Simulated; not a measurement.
# Surface and inner atoms of Ta: density of states

A free-standing slab of Ta with (110) faces, 6 atomic layers thick. Calculated with the PBEsol functional (a plane-wave cutoff of 420 eV and 22 × 22 × 1 k-points). Curves are smoothed (Gaussian, σ = 0.15 eV).

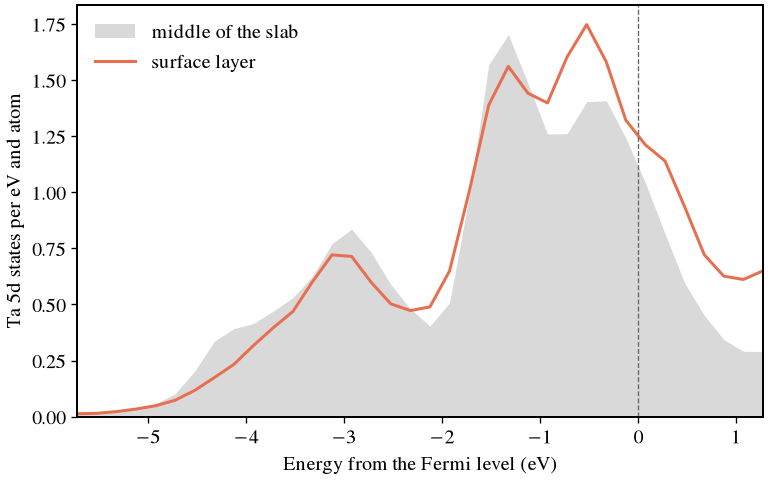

In the range drawn the filled Ta 5d states of a surface atom lie at −1.60 eV on average, those of an atom in the middle of the slab at −1.76 eV. At the Fermi level the surface atom has 1.3 Ta 5d states per eV, the inner one 1.1.

The run has no spin–orbit coupling, which matters for Ta. So thin a slab has no true bulk in its middle.

The run (SCF, states at listed k-points and DOS, PBEsol, Ta, 6 atoms, k-mesh 22×22×1, cutoff 420 eV) took 84 s on 4 threads of AMD EPYC (Zen 3), shared host.
